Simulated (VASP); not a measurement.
# AgI: electron bands, by element

AgI in the cubic space group F4̄3m, with a = 6.473 Å. Calculated in VASP with the TB-mBJ functional (4 × 4 × 4 k-points). The size of the dots shows how much of each state lies on each element, as shares of the weight projected on atoms.

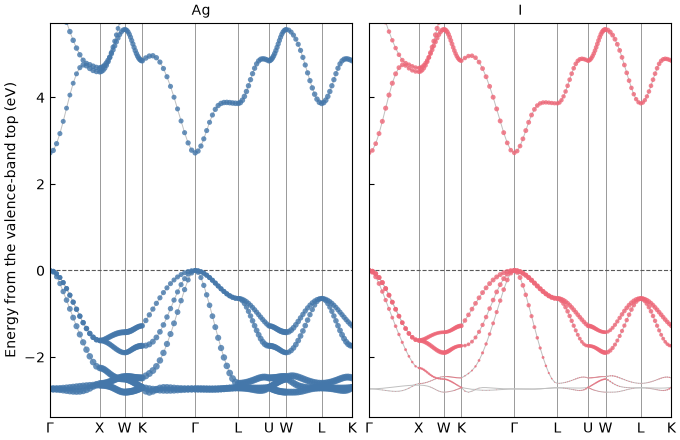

At the valence-band top, at Γ, 50 % of the weight lies on Ag and 50 % on I. At the conduction-band bottom, at Γ, 58 % of the weight lies on Ag and 42 % on I. Both band edges lie at Γ on this path. The gap is 2.72 eV and direct on this path, to within 0.01 eV. The run leaves out spin–orbit coupling, which for I splits and shifts bands noticeably.

Cost of the run (VASP, SCF and bands, TB-mBJ, AgI, 2 atoms, k-mesh 4×4×4, cutoff 400 eV): 87 s of wall time on 4 MPI ranks of Intel Xeon Platinum 8488C (Sapphire Rapids), shared host.
